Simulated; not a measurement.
## Geometry relaxation, with input and output: Bi₂CCl (part 1 of 2)

- system: Bi₂CCl (R-3m, 4 atoms in the cell)
- method: DFT PBE, scalar-relativistic, plane waves, PAW, no spin polarisation

The structure derives from a Materials Project entry. It belongs to a series of runs on one base structure; here: Gd -> Bi on all its sites, cell and atoms relaxed.

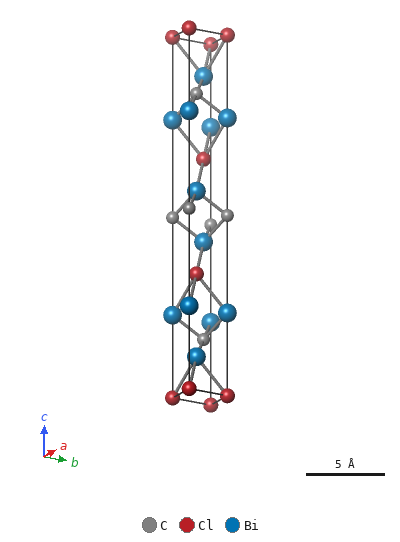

Fig. 1: The structure as given in the input (ball-and-stick view of the cell 3 times as large as that of the calculation, set on its symmetry axes, seen at an oblique angle). An atom can appear more than once, as a periodic image.

Summary:

- outcome: converged
- space group (tolerance 0.01 Å): R-3m (166)
- electrons treated: 41
- free energy: −26121.3670 eV
- Fermi energy: 10.364 eV
- gap on the k-point mesh: none (metallic)
- pressure: 0.00 GPa
- final volume: 89.12 Å³
- largest force (length of the vector) at the end: 0.001 eV/Å
- final cell: a = 8.130 Å, b = 8.130 Å, c = 8.130 Å, α = 25.72°, β = 25.72°, γ = 25.72°
- hardware: 8 threads of Arm Neoverse V1, 24 GiB of memory available, shared host
- wall time: 17 s (CPU time 2.1 min)
- peak memory: 0.72 GiB

Notes:

Spin–orbit coupling is left out, which matters for Bi. The cell holds an odd number of electrons but the run has no spin polarisation, so a band is left half filled.

The input:
```yaml
crystal:
  lattice:
    - [1.8118519096, 1.0460731897, 7.8732046608]
    - [-1.8118519096, 1.0460731897, 7.8732046608]
    - [0.0, -2.0921463736, 7.8732046615]
  atoms:
    - { symbol: C, position: [0.5, 0.5, 0.5] }
    - { symbol: Cl, position: [0.0, 0.0, 0.0] }
    - { symbol: Bi, position: [0.7703774549, 0.7703774549, 0.7703774549] }
    - { symbol: Bi, position: [0.2296225451, 0.2296225451, 0.2296225451] }
basis:
  ecutwfc: 420
kpoints:
  mp_grid: { grid: [12, 12, 12] }
hamiltonian:
  xc: pbe
scf:
  occupations: { method: gaussian, width: 0.05 }
output:
  forces: true
  stress: true
  eigenvalues: true
relax:
  adjacent_minimum: "off"
  f_tol: 0.01
  max_steps: 50
  cell: { stress_tol: 0.1 }
```

Launch command:
```bash
dft run input.yaml --threads 8 --pin off --max-ram 14336MiB --backend cpu --events-out ev --progress --plain --runs-dir out
```

Log:
```
basis.fft_grid_basis auto: the FFT boxes are laid along the combinations [[1, 0, -1], [0, 1, -1], [0, 0, 1]] of the cell's own vectors, 3.624, 3.624 and 8.146 Å long. The dense box has 25×25×60 points. Along the cell's own vectors, as sized, it would have 60×60×60, 5.76 times as many. Of the 12 symmetry operations that the crystal satisfies within crystal.symmetry.tolerance (time reversal apart; of a slab, those that keep its plane) the dense box along the cell's own vectors carries 12, and the one as laid loses 8 of those. basis.fft_grid_basis: typed keeps the cell's own vectors: state it where this run's energies or levels are differenced outside the engine with another run's, or held beside a run that keeps those vectors.
Engine: dft, aarch64-unknown-linux-gnu
Pseudopotentials: kind: paw
Pseudopotential: C, paw, valence charge 4, recommended cutoff 420 eV (normal), C.paw
Pseudopotential: Cl, paw, valence charge 7, recommended cutoff 420 eV (normal), Cl.paw
Pseudopotential: Bi, paw, valence charge 15, recommended cutoff 420 eV (normal), Bi.paw
Functional definition: PBE
  parameter kappa = 0.804
  parameter beta = 0.06672455060314922
  exchange = pbe_x(kappa = kappa, mu = beta*pi^2/3)
  correlation = pbe_c(beta = beta)
Crystal: 4 atoms, lattice volume = 89.534 Å³
Basis set: ecut = 420 eV, 1713 PW (Γ), FFT grids on a1−a3, a2−a3, a3, exchange–correlation on 50×50×120 points (8 copies of the dense FFT grid, shifted against one another)
Bands: 25, of which v1, the nominal top of the filled ones, is band 21 counted from 1 (20 counted from 0)
Symmetry: 12 space group operations
Space group: R-3m (ITA 166), of the structure as read, at distance tolerance 4.5e-5 Å
k-points: 189 of 1728
Non-local potential: C, projectors of the file, l = 0: 2, l = 1: 2, l = 2: 1
Non-local potential: Cl, projectors of the file, l = 0: 2, l = 1: 2, l = 2: 2
Non-local potential: Bi, projectors of the file, l = 0: 2, l = 1: 2, l = 2: 2, l = 3: 2
PAW form: soft (Blöchl's): semilocal exchange-correlation on the pseudo side does not see the compensation charge
PAW one-centre angular grid: C, 110 points (default); XC on 64 Gauss nodes
PAW one-centre angular grid: Cl, 110 points (default); XC on 64 Gauss nodes
PAW one-centre angular grid: Bi, 590 points (default); XC on 64 Gauss nodes
Initial density: superposition of atomic densities (neutral atoms: chi_scale 0, normalization atom), corrected by the library's trained network
Initial wavefunctions: pseudopotential atomic-orbital guess
Functional: x = pbe(κ = 0.804, μ = 0.2195149727645171), c = pbe(β = 0.06672455060314922)
SCF iter   1: F=—  HF=-26121.371015 eV  |F-HF|=—  |Δ(HF+E_count)|=         —  Δρ=3.12e-3  dr2=1.31e-2  ethr=1.77e-3  ⟨swp⟩=6.6  Hψ=22414  notcnv=0
preconditioner: auto → Kerker (q_TF=auto, 2.395 Å⁻¹)  [metal: Δε(μ)=0.017 eV  Ē_g=17.118 eV  σ=0.050 eV  W_gap=0.19  n_scr=24 (ndim 8)  ℏωp=25.1 eV  f_vac=0.002  D(μ)=1.29/eV (n_scr^D=4)]
SCF iter   2: F=—  HF=-26121.367269 eV  |F-HF|=—  |Δ(HF+E_count)|=   3.75e-3  Δρ=1.30e-3  dr2=4.51e-3  ethr=3.20e-5  ⟨swp⟩=2.5  Hψ=9649  notcnv=0  defer=1
SCF iter   3: F=—  HF=-26121.366847 eV  |F-HF|=—  |Δ(HF+E_count)|=   4.21e-4  Δρ=5.91e-4  dr2=1.38e-3  ethr=1.10e-5  ⟨swp⟩=1.0  Hψ=4651  notcnv=0  defer=1
SCF iter   4: F=—  HF=-26121.366609 eV  |F-HF|=—  |Δ(HF+E_count)|=   2.38e-4  Δρ=1.97e-4  dr2=2.65e-4  ethr=3.37e-6  ⟨swp⟩=2.3  Hψ=5772  notcnv=0  defer=1
SCF iter   5: F=—  HF=-26121.366568 eV  |F-HF|=—  |Δ(HF+E_count)|=   4.06e-5  Δρ=1.10e-4  dr2=4.33e-5  ethr=6.47e-7  ⟨swp⟩=2.0  Hψ=5015  notcnv=0  defer=1
SCF iter   6: F=—  HF=-26121.366557 eV  |F-HF|=—  |Δ(HF+E_count)|=   1.09e-5  Δρ=3.46e-5  dr2=3.33e-6  ethr=1.06e-7  ⟨swp⟩=2.0  Hψ=5701  notcnv=0  defer=1
SCF iter   7: F=—  HF=-26121.366557 eV  |F-HF|=—  |Δ(HF+E_count)|=   6.19e-8  Δρ=1.34e-5  dr2=3.21e-7  ethr=8.13e-9  ⟨swp⟩=2.0  Hψ=5887  notcnv=0  defer=1
SCF iter   8: F=-26121.366557 eV  HF=-26121.366557 eV  |F-HF|=2.30e-9  |Δ(HF+E_count)|=   1.24e-8  Δρ=4.25e-6  dr2=2.40e-8  ethr=2.44e-10  ⟨swp⟩=7.1  Hψ=21137  notcnv=0
SCF 1 converged in 8 iterations: F = -26121.366557 eV  dr2 = 2.40e-8
  greatest PAW one-centre occupation: 0.989 electrons in one spin orbital (limit 2), on the Bi atom at site 3 (counted from 0), in its partial waves of l = 2
relax step   1: F+E_penalty+E_count = -26121.36655736 eV  Δ(F+E_penalty+E_count) = +0.000e0 eV  max|allowed force component| = 1.795e-3 eV/Å  Δτ_max = 0.0000 Å  P = -0.299 GPa  Ω = 89.534 Å³  (8 SCF iters, dr2 threshold 1.00e-7 eV, accepted)
Crystal: 4 atoms, lattice volume = 88.825 Å³
Basis set: ecut = 420 eV, 1701 PW (Γ), FFT grids on a1−a3, a2−a3, a3, exchange–correlation on 50×50×120 points (8 copies of the dense FFT grid, shifted against one another)
Initial density: handed on by an earlier stage of this run
Initial wavefunctions: those handed on with the density
iter 1 solved again at ethr=9.33e-6 eV; its pass at ethr=3.10e-3 eV (dr2=3.83e-3 eV) is discarded
SCF iter   1: F=—  HF=-26121.367653 eV  |F-HF|=—  |Δ(HF+E_count)|=         —  Δρ=1.12e-3  dr2=3.88e-3  ethr=9.33e-6  ⟨swp⟩=2.9  Hψ=26038  notcnv=0
preconditioner: auto → Kerker (q_TF=auto, 2.398 Å⁻¹)  [metal: Δε(μ)=0.013 eV  Ē_g=17.151 eV  σ=0.050 eV  W_gap=0.14  n_scr=22 (ndim 8)  ℏωp=25.2 eV  f_vac=0.001  D(μ)=1.34/eV (n_scr^D=4)]
SCF iter   2: F=—  HF=-26121.367177 eV  |F-HF|=—  |Δ(HF+E_count)|=   4.77e-4  Δρ=2.94e-4  dr2=6.55e-4  ethr=9.33e-6  ⟨swp⟩=2.0  Hψ=4976  notcnv=0
SCF iter   3: F=—  HF=-26121.367096 eV  |F-HF|=—  |Δ(HF+E_count)|=   8.11e-5  Δρ=1.92e-4  dr2=3.09e-4  ethr=1.60e-6  ⟨swp⟩=1.0  Hψ=4725  notcnv=0
SCF iter   4: F=—  HF=-26121.367016 eV  |F-HF|=—  |Δ(HF+E_count)|=   7.98e-5  Δρ=1.06e-4  dr2=3.19e-5  ethr=7.54e-7  ⟨swp⟩=1.9  Hψ=5055  notcnv=0
SCF iter   5: F=—  HF=-26121.367008 eV  |F-HF|=—  |Δ(HF+E_count)|=   7.49e-6  Δρ=4.44e-5  dr2=2.95e-6  ethr=7.78e-8  ⟨swp⟩=2.0  Hψ=6242  notcnv=0
SCF iter   6: F=-26121.367009 eV  HF=-26121.367009 eV  |F-HF|=3.34e-8  |Δ(HF+E_count)|=   5.54e-7  Δρ=1.12e-5  dr2=1.08e-7  ethr=8.46e-10  ⟨swp⟩=3.2  Hψ=20555  notcnv=0
SCF 2 converged in 6 iterations: F = -26121.367009 eV  dr2 = 1.08e-7
relax step   2: F+E_penalty+E_count = -26121.36700901 eV  Δ(F+E_penalty+E_count) = -4.517e-4 eV  max|allowed force component| = 3.920e-2 eV/Å  Δτ_max = 0.0008 Å  P = +0.270 GPa  Ω = 88.825 Å³  energy of the carried Pulay correction = +3.454e-4 eV  (6 SCF iters, dr2 threshold 3.47e-7 eV, accepted)
Crystal: 4 atoms, lattice volume = 89.057 Å³
iter 1 solved again at ethr=1.46e-6 eV; its pass at ethr=3.10e-3 eV (dr2=5.99e-4 eV) is discarded
SCF iter   1: F=—  HF=-26121.367241 eV  |F-HF|=—  |Δ(HF+E_count)|=         —  Δρ=5.63e-4  dr2=6.09e-4  ethr=1.46e-6  ⟨swp⟩=2.0  Hψ=25875  notcnv=0
preconditioner: auto → Kerker (q_TF=auto, 2.397 Å⁻¹)  [metal: Δε(μ)=0.012 eV  Ē_g=17.144 eV  σ=0.050 eV  W_gap=0.14  n_scr=22 (ndim 8)  ℏωp=25.2 eV  f_vac=0.001  D(μ)=1.42/eV (n_scr^D=4)]
SCF iter   2: F=—  HF=-26121.367154 eV  |F-HF|=—  |Δ(HF+E_count)|=   8.69e-5  Δρ=1.46e-4  dr2=4.51e-5  ethr=1.46e-6  ⟨swp⟩=2.0  Hψ=5160  notcnv=0
SCF iter   3: F=—  HF=-26121.367145 eV  |F-HF|=—  |Δ(HF+E_count)|=   8.91e-6  Δρ=7.71e-5  dr2=1.79e-5  ethr=1.10e-7  ⟨swp⟩=1.9  Hψ=5167  notcnv=0
SCF iter   4: F=—  HF=-26121.367142 eV  |F-HF|=—  |Δ(HF+E_count)|=   3.15e-6  Δρ=3.65e-5  dr2=2.50e-6  ethr=4.36e-8  ⟨swp⟩=2.4  Hψ=6504  notcnv=0
SCF iter   5: F=—  HF=-26121.367141 eV  |F-HF|=—  |Δ(HF+E_count)|=   7.04e-7  Δρ=1.92e-5  dr2=9.18e-7  ethr=6.10e-9  ⟨swp⟩=2.3  Hψ=7104  notcnv=0
SCF iter   6: F=-26121.367141 eV  HF=-26121.367141 eV  |F-HF|=8.00e-8  |Δ(HF+E_count)|=   6.12e-8  Δρ=5.89e-6  dr2=1.32e-7  ethr=7.44e-10  ⟨swp⟩=3.6  Hψ=18683  notcnv=0
SCF 3 converged in 6 iterations: F = -26121.367141 eV  dr2 = 1.32e-7
relax step   3: F+E_penalty+E_count = -26121.36714098 eV  Δ(F+E_penalty+E_count) = -1.320e-4 eV  max|allowed force component| = 2.420e-2 eV/Å  Δτ_max = 0.0031 Å  P = -0.002 GPa  Ω = 89.057 Å³  energy of the carried Pulay correction = +2.325e-4 eV  (6 SCF iters, dr2 threshold 3.05e-7 eV, accepted)
Crystal: 4 atoms, lattice volume = 89.115 Å³
iter 1 solved again at ethr=4.90e-8 eV; its pass at ethr=3.10e-3 eV (dr2=2.01e-5 eV) is discarded
SCF iter   1: F=—  HF=-26121.367180 eV  |F-HF|=—  |Δ(HF+E_count)|=         —  Δρ=1.17e-4  dr2=1.72e-5  ethr=4.90e-8  ⟨swp⟩=3.3  Hψ=28362  notcnv=0
preconditioner: auto → Kerker (q_TF=auto, 2.397 Å⁻¹)  [metal: Δε(μ)=0.010 eV  Ē_g=17.142 eV  σ=0.050 eV  W_gap=0.12  n_scr=22 (ndim 8)  ℏωp=25.2 eV  f_vac=0.001  D(μ)=1.38/eV (n_scr^D=4)]
SCF iter   2: F=—  HF=-26121.367174 eV  |F-HF|=—  |Δ(HF+E_count)|=   6.61e-6  Δρ=6.72e-5  dr2=8.57e-6  ethr=4.20e-8  ⟨swp⟩=1.0  Hψ=4725  notcnv=0
SCF iter   3: F=—  HF=-26121.367172 eV  |F-HF|=—  |Δ(HF+E_count)|=   1.58e-6  Δρ=1.76e-5  dr2=2.74e-6  ethr=2.09e-8  ⟨swp⟩=1.0  Hψ=4728  notcnv=0
SCF iter   4: F=—  HF=-26121.367172 eV  |F-HF|=—  |Δ(HF+E_count)|=   4.36e-7  Δρ=1.44e-5  dr2=4.84e-7  ethr=6.68e-9  ⟨swp⟩=2.0  Hψ=5057  notcnv=0
SCF iter   5: F=—  HF=-26121.367172 eV  |F-HF|=—  |Δ(HF+E_count)|=   1.04e-7  Δρ=5.90e-6  dr2=8.94e-8  ethr=1.18e-9  ⟨swp⟩=2.0  Hψ=6343  notcnv=0
SCF iter   6: F=-26121.367172 eV  HF=-26121.367172 eV  |F-HF|=1.48e-9  |Δ(HF+E_count)|=   9.73e-9  Δρ=1.85e-6  dr2=6.74e-9  ethr=8.93e-11  ⟨swp⟩=4.7  Hψ=16809  notcnv=0
SCF 4 converged in 6 iterations: F = -26121.367172 eV  dr2 = 6.74e-9
relax step   4: F+E_penalty+E_count = -26121.36717166 eV  Δ(F+E_penalty+E_count) = -3.067e-5 eV  max|allowed force component| = 9.954e-4 eV/Å  Δτ_max = 0.0017 Å  P = -0.001 GPa  Ω = 89.115 Å³  energy of the carried Pulay correction = +2.035e-4 eV  (6 SCF iters, dr2 threshold 3.66e-8 eV, accepted)
Initial wavefunctions: pseudopotential atomic-orbital guess (no wavefunctions were taken with the density)
iter 1 solved again at ethr=1.01e-7 eV; its pass at ethr=3.10e-3 eV (dr2=4.14e-5 eV) is discarded
```
